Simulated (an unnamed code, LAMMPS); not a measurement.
# How settings change the result for glassy 76SiO2-24MgO (mol %) (94 atoms)

One fixed geometry of glassy 76SiO2-24MgO (mol %) (94 atoms) is solved on a ladder of settings. A setting counts as converged where the r.m.s. difference of forces stays under 1 % of the r.m.s. force.

Method: Kohn-Sham DFT, PBE, PAW (set soft_2), plane waves, in the unnamed code.

## 1. The structure

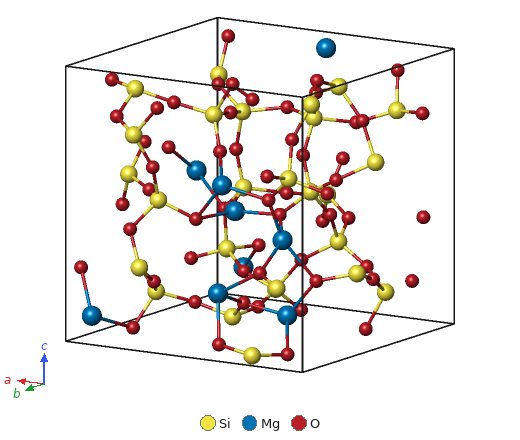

The cell as given, from a free direction (silicon yellow, magnesium blue, oxygen red). Bonds to atoms that aren't drawn are left out. Some periodic images of atoms are drawn too.

The cell holds 94 atoms: 26 Si, 8 Mg and 60 O. Its edges and angles: a = 10.793 Å, b = 10.793 Å, c = 10.793 Å, α = 90.0°, β = 90.0°, γ = 90.0°. 94 atoms (26 Si, 8 Mg, 60 O) placed at random at 2.34 g/cm³, melted at 4000 K for 10 ps at fixed volume with the Morse and Coulomb pair potential with partial charges (Pedone, Malavasi, Menziani, Cormack and Segre, J. Phys. Chem. B 110, 11780 (2006)). Quenched from 4000 K to 300 K at 50 K/ps and fixed volume, held 10 ps at zero pressure.

Before any run, some limits are plain. The quench rate of 50 K/ps is many orders above laboratory rates, so the cell is likely richer in defects and strain than a real sample. The starting topology of bonds comes from the classical model, and needn't be the one that DFT or experiment would give. Only the Γ point is sampled in the main run, in a cell whose shortest periodic width is 11 Å.

## 2. The classical run that made the cell

A classical potential makes the cell.

This step: classical MD, Morse and Coulomb pair potential with partial charges (Pedone, Malavasi, Menziani, Cormack and Segre, J. Phys. Chem. B 110, 11780 (2006)) (LAMMPS 22 Jul 2025 - Update 4).

in.lmp reads:

```
# melt-quench of Si26Mg8O60
units metal
atom_style charge
boundary p p p
region box block 0 11.0206 0 11.0206 0 11.0206
create_box 3 box
mass 1 28.0850   # Si
mass 2 24.3050   # Mg
mass 3 15.9990   # O
create_atoms 1 random 26 116246 NULL overlap 1.5 maxtry 2000
create_atoms 2 random 8 116253 NULL overlap 1.5 maxtry 2000
create_atoms 3 random 60 116260 NULL overlap 1.5 maxtry 2000
pair_style hybrid/overlay pedone 5.5 coul/long 8.0
pair_coeff * * coul/long
pair_coeff 1 3 pedone 0.340554 2.006700 2.100000 1   # Si-O
pair_coeff 2 3 pedone 0.038908 2.281000 2.586153 5   # Mg-O
pair_coeff 3 3 pedone 0.042395 1.379316 3.618701 22   # O-O
set type 1 charge 2.4
set type 2 charge 1.2
set type 3 charge -1.2
kspace_style pppm 1.0e-4
neigh_modify delay 0 every 1 check yes
thermo_style custom step time temp pe press density
thermo_modify norm yes
timestep 0.002
thermo 100
min_style cg
minimize 1e-4 1e-4 200 2000
reset_timestep 0
velocity all create 4000 116247 mom yes dist gaussian
fix lim all nve/limit 0.05
fix lan all langevin 4000 4000 0.2 116248 zero yes
thermo 500
run 1000 post no
# [... 7 lines left out ...]
fix md all nvt temp 4000 300 0.2
run 37000 post no
unfix md
thermo 1666
fix md all npt temp 300 300 0.2 iso 0 0 2
run 5000 post no
unfix md
write_dump all custom glass.dump id type xs ys zs modify sort id
```

The run is started by

```sh
$ lmp -in in.lmp -log none -nocite
```

Numbers of over 12 decimals in the logs are rounded to 6 here.

The program printed:

```text
LAMMPS (22 Jul 2025 - Update 4)
Created orthogonal box = (0 0 0) to (11.0206 11.0206 11.0206)
Created 26 atoms
Created 8 atoms
Created 60 atoms
PPPM initialization ...
  G vector (1/distance) = 0.38142573
  grid = 12 12 12
  estimated relative force accuracy = 6.313417e-05
   Step          Time           Temp          PotEng         Press         Density
         0   0              0             -4.0137271      428434.42      2.3380308
       100   0.2            0             -15.935715     -16995.504      2.3380308
       101   0.202          0             -15.937306     -16975.013      2.3380308
Minimization stats:
  Stopping criterion = energy tolerance
  Energy initial, next-to-last, final =
      -4.0137270709498   -15.935715382323  -15.9373060505899
  Force two-norm initial, final = 279.9588 2.3159857
  Iterations, force evaluations = 101 134
   Step          Time           Temp          PotEng         Press         Density
         0   0              4000          -15.937306      21396.68       2.3380308
       500   1              1936.6819     -15.727755     -14434.186      2.3380308
      1000   2              1893.0321     -15.767304     -31341.438      2.3380308
   Step          Time           Temp          PotEng         Press         Density
      1000   2              1893.0321     -15.767304     -31341.438      2.3380308
      1666   3.332          4523.9251     -15.392134      27546.846      2.3380308
      2499   4.998          3605.9451     -15.348862      34337.835      2.3380308
      3332   6.664          3578.6015     -15.393612     -22289.063      2.3380308
      4165   8.33           3853.5159     -15.361045      58556.633      2.3380308
      4998   9.996          3995.8443     -15.353685      43080.567      2.3380308
[... 2 lines left out ...]
   Step          Time           Temp          PotEng         Press         Density
[... 12 lines left out ...]
   Step          Time           Temp          PotEng         Press         Density
[... 1 line left out ...]
     43316   86.632         279.07558     -16.060071     -11347.943      2.4484392
     44982   89.964         326.91849     -16.061621      8793.0173      2.5134771
     46648   93.296         277.22562     -16.057158     -8042.5377      2.5219705
     48000   96             312.70544     -16.065287     -13155.522      2.4891857
```

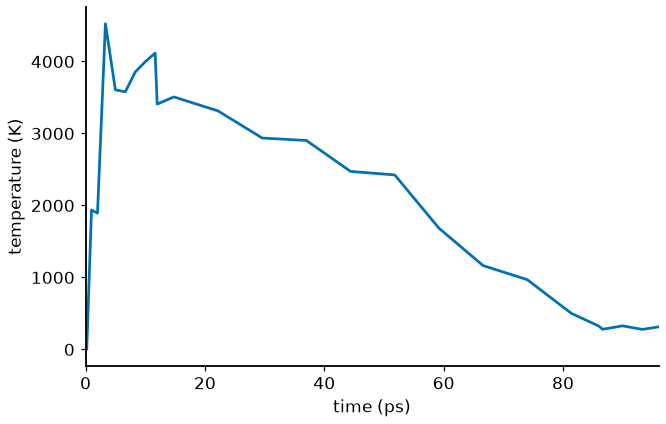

Temperature, plotted against time.

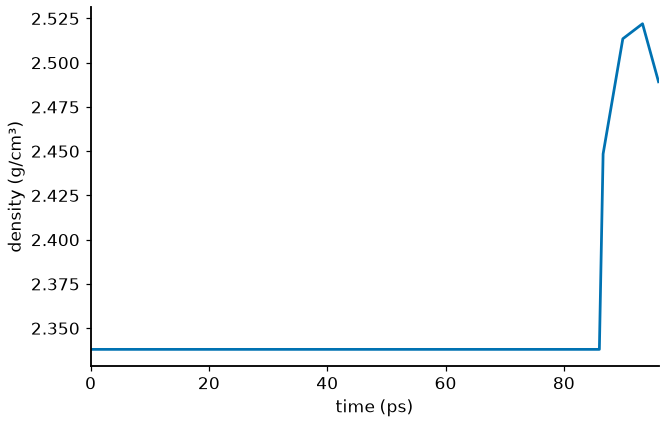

Density against time.

## 3. Plane-wave single point

The first run fixes the reference, at a cutoff of 420 eV.

input.yaml reads:

```yaml
crystal:
  lattice:
    - [10.79285, 0.0, 0.0]
    - [0.0, 10.79285, 0.0]
    - [0.0, 0.0, 10.79285]
  atoms:
    - { symbol: Si, position: [0.38818, 0.31951, 0.76094] }
    - { symbol: Si, position: [0.1954, 0.4556, 0.92068] }
    - { symbol: Si, position: [0.16508, 0.11978, 0.77826] }
    - { symbol: Si, position: [0.11286, 0.99338, 0.29121] }
    - { symbol: Si, position: [0.04081, 0.45458, 0.66265] }
    - { symbol: Si, position: [0.87591, 0.18505, 0.83848] }
    - { symbol: Si, position: [0.73254, 0.96965, 0.7749] }
    - { symbol: Si, position: [0.7998, 0.25078, 0.22729] }
    - { symbol: Si, position: [0.06751, 0.34681, 0.16907] }
    - { symbol: Si, position: [0.68176, 0.32538, 0.47582] }
    - { symbol: Si, position: [0.66968, 0.35156, 0.75813] }
    - { symbol: Si, position: [0.30771, 0.28256, 0.31369] }
    - { symbol: Si, position: [0.69582, 0.98962, 0.30051] }
    - { symbol: Si, position: [0.53881, 0.33655, 0.1247] }
    - { symbol: Si, position: [0.1543, 0.85027, 0.65932] }
    - { symbol: Si, position: [0.30063, 0.47794, 0.53017] }
    - { symbol: Si, position: [0.01616, 0.61534, 0.28943] }
    - { symbol: Si, position: [0.22553, 0.98034, 0.03182] }
    - { symbol: Si, position: [0.60533, 0.6399, 0.80494] }
    - { symbol: Si, position: [0.85542, 0.76728, 0.89316] }
    - { symbol: Si, position: [0.53335, 0.62906, 0.07706] }
    - { symbol: Si, position: [0.77949, 0.74884, 0.16206] }
    - { symbol: Si, position: [0.93467, 0.68629, 0.55974] }
    - { symbol: Si, position: [0.13882, 0.72586, 0.90858] }
    - { symbol: Si, position: [0.70503, 0.84993, 0.52028] }
    - { symbol: Si, position: [0.47477, 0.09479, 0.43222] }
    - { symbol: Mg, position: [0.25391, 0.73533, 0.40525] }
    - { symbol: Mg, position: [0.88918, 0.00143, 0.10552] }
    - { symbol: Mg, position: [0.44431, 0.83688, 0.60087] }
    - { symbol: Mg, position: [0.54142, 0.60036, 0.45466] }
    - { symbol: Mg, position: [0.96546, 0.1916, 0.48203] }
    - { symbol: Mg, position: [0.49915, 0.0649, 0.95717] }
    - { symbol: Mg, position: [0.25679, 0.6999, 0.12515] }
    - { symbol: Mg, position: [0.42055, 0.9017, 0.22194] }
    - { symbol: O, position: [0.58539, 0.78916, 0.45402] }
    - { symbol: O, position: [0.54548, 0.01637, 0.31516] }
    - { symbol: O, position: [0.36912, 0.97445, 0.05506] }
    - { symbol: O, position: [0.19948, 0.06072, 0.90948] }
    - { symbol: O, position: [0.26171, 0.81584, 0.56386] }
    - { symbol: O, position: [0.35156, 0.14803, 0.37106] }
    - { symbol: O, position: [0.56926, 0.21553, 0.44918] }
    - { symbol: O, position: [0.52038, 0.47984, 0.0882] }
    - { symbol: O, position: [0.2778, 0.21222, 0.73836] }
    - { symbol: O, position: [0.03999, 0.47226, 0.24095] }
    - { symbol: O, position: [0.16892, 0.83492, 0.01727] }
    - { symbol: O, position: [0.79558, 0.27257, 0.37735] }
    - { symbol: O, position: [0.10395, 0.4423, 0.8042] }
    - { symbol: O, position: [0.85661, 0.88779, 0.81383] }
    - { symbol: O, position: [0.98958, 0.71243, 0.90146] }
    - { symbol: O, position: [0.94362, 0.56798, 0.65565] }
    - { symbol: O, position: [0.37518, 0.41036, 0.64255] }
    - { symbol: O, position: [0.19414, 0.60146, 0.96801] }
    - { symbol: O, position: [0.53003, 0.27377, 0.77594] }
    - { symbol: O, position: [0.99517, 0.63374, 0.43411] }
    - { symbol: O, position: [0.75024, 0.96593, 0.42954] }
    - { symbol: O, position: [0.42961, 0.71659, 0.15384] }
    - { symbol: O, position: [0.68044, 0.32353, 0.17162] }
    - { symbol: O, position: [0.78607, 0.10333, 0.7445] }
    - { symbol: O, position: [0.2861, 0.37028, 0.42958] }
    - { symbol: O, position: [0.23979, 0.90683, 0.31731] }
    - { symbol: O, position: [0.63154, 0.48855, 0.783] }
    - { symbol: O, position: [0.68924, 0.91187, 0.6521] }
    - { symbol: O, position: [0.71477, 0.86376, 0.2252] }
    - { symbol: O, position: [0.65014, 0.46107, 0.42985] }
    - { symbol: O, position: [0.07488, 0.08597, 0.39432] }
    - { symbol: O, position: [0.63147, 0.97259, 0.8843] }
    - { symbol: O, position: [0.83176, 0.81952, 0.03664] }
    - { symbol: O, position: [0.02255, 0.80158, 0.61198] }
    - { symbol: O, position: [0.15122, 0.04148, 0.14611] }
    - { symbol: O, position: [0.67085, 0.66123, 0.12044] }
    - { symbol: O, position: [0.43903, 0.32247, 0.24021] }
    - { symbol: O, position: [0.51548, 0.65683, 0.92951] }
    - { symbol: O, position: [0.12788, 0.38327, 0.03432] }
    - { symbol: O, position: [0.99135, 0.33587, 0.58899] }
    - { symbol: O, position: [0.80814, 0.74914, 0.52899] }
    - { symbol: O, position: [0.79471, 0.31472, 0.83698] }
    - { symbol: O, position: [0.50192, 0.22597, 0.03314] }
    - { symbol: O, position: [0.98302, 0.92574, 0.25747] }
    [... 10 atom lines left out ...]
    - { symbol: O, position: [0.70746, 0.33384, 0.61372] }
    - { symbol: O, position: [0.93775, 0.27089, 0.1808] }
    - { symbol: O, position: [0.15217, 0.99572, 0.69388] }
    - { symbol: O, position: [0.02003, 0.1775, 0.79412] }
    - { symbol: O, position: [0.14884, 0.67604, 0.25794] }
    - { symbol: O, position: [0.54571, 0.69202, 0.68663] }
kpoints:
  mp_grid: { grid: [1, 1, 1] }
hamiltonian:
  xc: pbe
scf:
  occupations: { method: fixed }
output:
  forces: true
  stress: true
  populations: true
  dos:
    method: { smearing: { sigma: 0.08 } }
    de: 0.1
    projected: { site_lists: { Mg: [Mg], O: [O], Si: [Si] } }
  eigenvalues: true
  write_density: true
  write_potential: true
  volumetric_format: npy
```

The run is started by

```sh
$ dft run input.yaml --threads 8 --pin off --max-ram 15872MiB --backend cpu --events-out ev --progress --plain --runs-dir out
```

The program printed:

```text
Engine: dft, x86_64-unknown-linux-gnu
Pseudopotentials: kind: paw
Pseudopotential: Si, paw, valence charge 4, recommended cutoff 420 eV (normal), Si.paw
Pseudopotential: Mg, paw, valence charge 10, recommended cutoff 420 eV (normal), Mg.paw
Pseudopotential: O, paw, valence charge 6, recommended cutoff 420 eV (normal), O.paw
[... 5 lines on functional and potentials left out ...]
Crystal: 94 atoms, lattice volume = 1257.212 Å³
Basis set: ecut = 420 eV, 24573 PW (Γ), exchange–correlation on 150×150×150 points (8 copies of the dense FFT grid, shifted against one another)
Bands: 366, of which v1, the nominal top of the filled ones, is band 272 counted from 1 (271 counted from 0)
Symmetry: 1 space group operations
Space group: P1 (ITA 1), of the structure as read, at distance tolerance 1.1e-4 Å
k-points: 1
[... 7 lines on functional and potentials left out ...]
Initial density: superposition of atomic densities (neutral atoms: chi_scale 0, normalization atom), corrected by the library's trained network
Initial wavefunctions: pseudopotential atomic-orbital guess
Functional: x = pbe(κ = 0.804, μ = 0.219515), c = pbe(β = 0.066725)
SCF iter   1: F=—  HF=-66061.473962 eV  |F-HF|=—  |Δ(HF+E_count)|=         —  Δρ=2.28e-3  dr2=1.08e-1  ethr=1.77e-3  ⟨swp⟩=4.0  Hψ=1399  notcnv=0  defer=92
preconditioner: auto → Resta (q_TF=auto, 2.373 Å⁻¹)  ε∞=3.1  [insulator: Δε(μ)=2.490 eV  Ē_g=15.914 eV  n_scr=256 (ndim 8)  ℏωp=22.9 eV  f_vac=0.155  ε∞_Penn≈3.1]
SCF iter   2: F=—  HF=-66061.464368 eV  |F-HF|=—  |Δ(HF+E_count)|=   9.59e-3  Δρ=1.21e-3  dr2=2.80e-2  ethr=1.98e-5  ⟨swp⟩=2.0  Hψ=684  notcnv=0  defer=92
SCF iter   3: F=—  HF=-66061.464673 eV  |F-HF|=—  |Δ(HF+E_count)|=   3.05e-4  Δρ=5.84e-4  dr2=7.47e-3  ethr=5.14e-6  ⟨swp⟩=2.0  Hψ=468  notcnv=0  defer=92
SCF iter   4: F=—  HF=-66061.463945 eV  |F-HF|=—  |Δ(HF+E_count)|=   7.28e-4  Δρ=2.02e-4  dr2=6.26e-4  ethr=1.37e-6  ⟨swp⟩=2.0  Hψ=468  notcnv=0  defer=92
SCF iter   5: F=—  HF=-66061.464026 eV  |F-HF|=—  |Δ(HF+E_count)|=   8.12e-5  Δρ=1.19e-4  dr2=1.53e-4  ethr=1.15e-7  ⟨swp⟩=2.0  Hψ=550  notcnv=0  defer=92
SCF iter   6: F=—  HF=-66061.464068 eV  |F-HF|=—  |Δ(HF+E_count)|=   4.16e-5  Δρ=3.83e-5  dr2=1.57e-5  ethr=2.80e-8  ⟨swp⟩=2.0  Hψ=481  notcnv=0  defer=89
SCF iter   7: F=—  HF=-66061.462347 eV  |F-HF|=—  |Δ(HF+E_count)|=   1.72e-3  Δρ=1.46e-5  dr2=2.61e-6  ethr=2.88e-9  ⟨swp⟩=2.0  Hψ=637  notcnv=0  defer=89
SCF iter   8: F=—  HF=-66061.462350 eV  |F-HF|=—  |Δ(HF+E_count)|=   2.26e-6  Δρ=6.90e-6  dr2=5.36e-7  ethr=4.80e-10  ⟨swp⟩=2.0  Hψ=517  notcnv=0  defer=89
SCF iter   9: F=-66061.462350 eV  HF=-66061.462350 eV  |F-HF|=2.72e-8  |Δ(HF+E_count)|=   1.80e-7  Δρ=2.49e-6  dr2=7.59e-8  ethr=1.84e-11  ⟨swp⟩=19.0  Hψ=3618  notcnv=0
SCF 1 converged in 9 iterations: F = -66061.462350 eV  dr2 = 7.59e-8
  greatest PAW one-centre occupation: 1.000 electrons in one spin orbital (limit 2), on the Mg atom at site 31 (counted from 0), in its partial waves of l = 1
SCF converged after 9 iterations
Free energy (F): -66061.462350 eV
Harris-Foulkes:  -66061.462350 eV  (|F-HF|=2.72e-8)
Internal energy: -66061.462350 eV  (E = F + TS)
E sigma→0 (E₀):  -66061.462350 eV
Fermi energy:    4.526184 eV
--- Per-component energies (eV) ---
  E_band       = -4881.695729
  E_kinetic    = 12496.661897
  E_local      = -45986.808465  (includes V_loc(G=0)·N_el)
  E_nonlocal   = 4273.701994
  E_hartree    = 17034.052374
  E_xc         = -6143.019338
  E_vxc        = -7229.543236  (∫ρ·V_xc dr)
  E_paw        = -25218.887847  (= ΣΔE_a)
  E_vpaw       = -2503.961750  (= ΣTr[D̂ρ^β])
  E_aug_tail   = 0.153846  (compensation charges beyond the density's cutoff)
  E_ewald      = -22517.316811
  E_smearing   = -0.000000  (= −TS)
  E_closure    = -0.000000  (closes the sum)
  Σ components = -66061.462350   (vs F -66061.462350, Δ=0.00e0)
--- Forces (eV/Å), atoms counted from 1 ---
  atom   1  Si    -1.61538987     0.50531457    -0.88054869
  atom   2  Si    -1.02295852    -2.39345002    -1.03746877
  atom   3  Si    -2.08570698     0.39978692    -0.01672645
  atom   4  Si    -0.27002476    -2.20151688    -1.59955470
  atom   5  Si     2.53852586    -1.04975816    -1.15876638
  atom   6  Si    -0.35220354    -1.30729129     0.33824043
  atom   7  Si     0.43711212     0.67246541     3.83287305
  atom   8  Si    -2.95438033     0.16799105     0.45274887
  atom   9  Si     1.79951359     0.56673796    -0.05446211
  atom  10  Si    -3.25201407    -0.84187944    -4.93497695
  atom  11  Si    -0.30793631    -1.71667479    -0.35007042
  atom  12  Si     4.88947492    -0.42579156     0.84826426
  atom  13  Si    -0.91498803     1.23844004    -1.42575987
  atom  14  Si    -2.26058936    -2.03455312     0.60412079
[...]
atom  93  O      0.63272192     0.08187892     0.51617769
  atom  94  O     -1.82858644     1.45356556    -2.42676620
  max |Σ_I F_I| component: 2.14e-4 eV/Å
--- Stress (GPa, compression-positive) ---
        0.142906       0.813768       1.283433
        0.813770       2.942586      -0.747456
        1.283429      -0.747458       7.184972
  P = ⅓ Tr σ = 3.4235 GPa (34.235 kbar)
--- Band table (eV) ---
  k-point 0: bands = ["-71.5624", "-71.1497", "-70.7571", "-70.4783", [... 350 levels ...], "13.6404", "13.6821", "13.7111", "13.7399", "13.7722", "13.8234", "13.8789", "13.9268", "13.9867", "14.0155", "14.0653", "14.1207"]
--- Löwdin populations: 94 sites ---
  site symbol       q [e]
     0     Si      2.2248
     1     Si      2.2120
     2     Si      2.2298
[...]
93      O      6.9980
  spilling = 0.012155 (of n_electrons = 544.000000)
```

Run time: 7.8 s. Hardware: 8 threads of Intel Xeon 6975P-C (Granite Rapids), shared host; peak memory 1.6 GiB; 51 s of CPU time.

Reading the cycles: dr2 is the Hartree energy of the density residual (eV), the measure of convergence; HF is the Harris–Foulkes estimate of the energy, which meets the free energy F at convergence.

The run gave:

* free energy: -66061.4623 eV
* free energy per atom: -702.7815 eV/atom
* SCF cycles: 9
* pressure: 3.423 GPa
* r.m.s. force component: 1.265 eV/Å
* longest force: 5.97 eV/Å
* Fermi energy: 4.526 eV
* gap (highest filled to lowest empty level): 2.259 eV
* spilling of the projection: 0.01215

The r.m.s. force component of 1.3 eV/Å and the pressure of 3.4 GPa set the scale for the differences below.

## 4. Cutoff 600 eV

A higher cutoff tests whether the basis of the reference is converged. It goes from 420 to 600 eV.

input.yaml, the sections that differ from step 3:

```yaml
output:
  forces: true
  stress: true
  populations: true
  dos:
    method: { smearing: { sigma: 0.1 } }
    de: 0.1
    projected: { site_lists: { Mg: [Mg], O: [O], Si: [Si] } }
  eigenvalues: true
basis:
  ecutwfc: "600 eV"
# crystal, kpoints, hamiltonian, scf: as in step 3
```

The program printed:

```text
[...]
Crystal: 94 atoms, lattice volume = 1257.212 Å³
Basis set: ecut = 600 eV, 41923 PW (Γ), exchange–correlation on 180×180×180 points (8 copies of the dense FFT grid, shifted against one another)
Bands: 366, of which v1, the nominal top of the filled ones, is band 272 counted from 1 (271 counted from 0)
Symmetry: 1 space group operations
[...]
k-points: 1
[...]
SCF iter   1: F=—  HF=-66061.828293 eV  |F-HF|=—  |Δ(HF+E_count)|=         —  Δρ=2.37e-3  dr2=1.08e-1  ethr=1.77e-3  ⟨swp⟩=4.0  Hψ=1409  notcnv=0  defer=92
[...]
SCF iter   8: F=—  HF=-66061.811100 eV  |F-HF|=—  |Δ(HF+E_count)|=   2.15e-6  Δρ=6.91e-6  dr2=5.33e-7  ethr=4.72e-10  ⟨swp⟩=2.0  Hψ=477  notcnv=0  defer=89
SCF iter   9: F=-66061.811100 eV  HF=-66061.811100 eV  |F-HF|=4.10e-8  |Δ(HF+E_count)|=   1.63e-7  Δρ=2.33e-6  dr2=6.94e-8  ethr=1.84e-11  ⟨swp⟩=15.0  Hψ=2718  notcnv=0
SCF 1 converged in 9 iterations: F = -66061.811100 eV  dr2 = 6.94e-8
[...]
SCF converged after 9 iterations
Free energy (F): -66061.811100 eV
[...]
Internal energy: -66061.811100 eV  (E = F + TS)
E sigma→0 (E₀):  -66061.811100 eV
Fermi energy:    4.526039 eV
[...]
Σ components = -66061.811100   (vs F -66061.811100, Δ=0.00e0)
--- Forces (eV/Å), atoms counted from 1 ---
  atom   1  Si    -1.61525504     0.50487499    -0.88039958
  atom   2  Si    -1.02269296    -2.39335671    -1.03740340
  atom   3  Si    -2.08571354     0.40036031    -0.01692294
  atom   4  Si    -0.26961430    -2.20136076    -1.59913666
[...]
atom  94  O     -1.82834950     1.45372544    -2.42701265
  max |Σ_I F_I| component: 2.21e-4 eV/Å
--- Stress (GPa, compression-positive) ---
        0.151994       0.813896       1.284030
        0.813898       2.952739      -0.747093
        1.284026      -0.747095       7.195851
  P = ⅓ Tr σ = 3.4335 GPa (34.335 kbar)
--- Band table (eV) ---
[...]
--- Löwdin populations: 94 sites ---
  site symbol       q [e]
     0     Si      2.2255
     1     Si      2.2128
     2     Si      2.2305
[...]
93      O      6.9972
  spilling = 0.012202 (of n_electrons = 544.000000)
```

Run time: 10 s. Hardware: 8 threads; peak memory 2.6 GiB; 70 s of CPU time.

Forces differ from the reference by 0.5 meV/Å r.m.s., 0.040 % of their size, well within a tolerance of 1 %; the energy by -3.7 meV/atom.

(Continued in part 2 of 4.)

[Logs are printed without paths, hosts, clocks, repeated set-up lines and the standing remarks that a program may print on its own settings, such as how far it seeks lower states.]

[Hosts, paths, dates, database ids (printed as entryN), source tags and the programs' standing remarks are cut or masked in the printed files.]
